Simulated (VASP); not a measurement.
# Counting the atoms in a cell of Mn₃GaC

Mn₃GaC, tetragonal, space group P4/mmm (No. 123), a = 3.789 Å and c = 3.822 Å. Cell and atoms were relaxed with rev-vdW-DF2 in VASP.

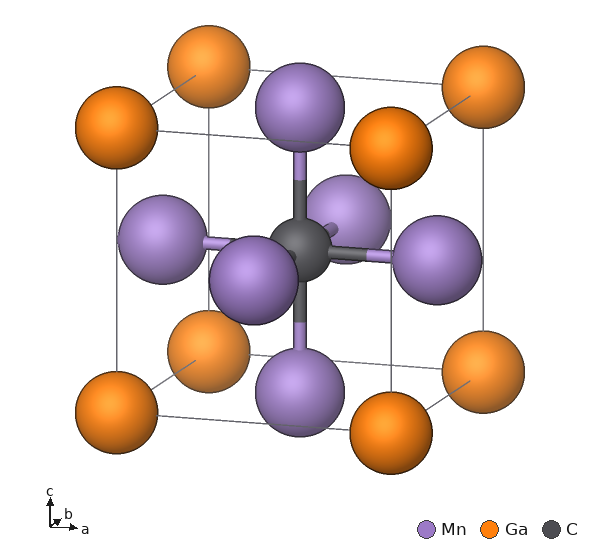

The picture shows more atoms than one cell owns: a corner is shared by eight cells, an edge by four and a face by two. That gives:

| element | place | drawn | share of each | atoms |
| --- | --- | --- | --- | --- |
| Mn | on a face | 6 | 1/2 | 3 |
| Ga | at a corner | 8 | 1/8 | 1 |
| C | inside | 1 | 1 | 1 |

So the cell holds 3 Mn, 1 Ga and 1 C, which is one formula unit of Mn₃GaC.

Its volume is 54.87 Å³ and the atoms in it weigh 246.55 u, so the density is 246.55 × 1.6605 / 54.87 = 7.46 g/cm³.

Cost of the run (VASP, cell relaxation, rev-vdW-DF2, spin-polarised, Mn3GaC, 5 atoms, k-mesh 8×8×8, cutoff 520 eV): 1.7 min of wall time on 4 MPI ranks of Intel Xeon 6975P-C (Granite Rapids), shared host.
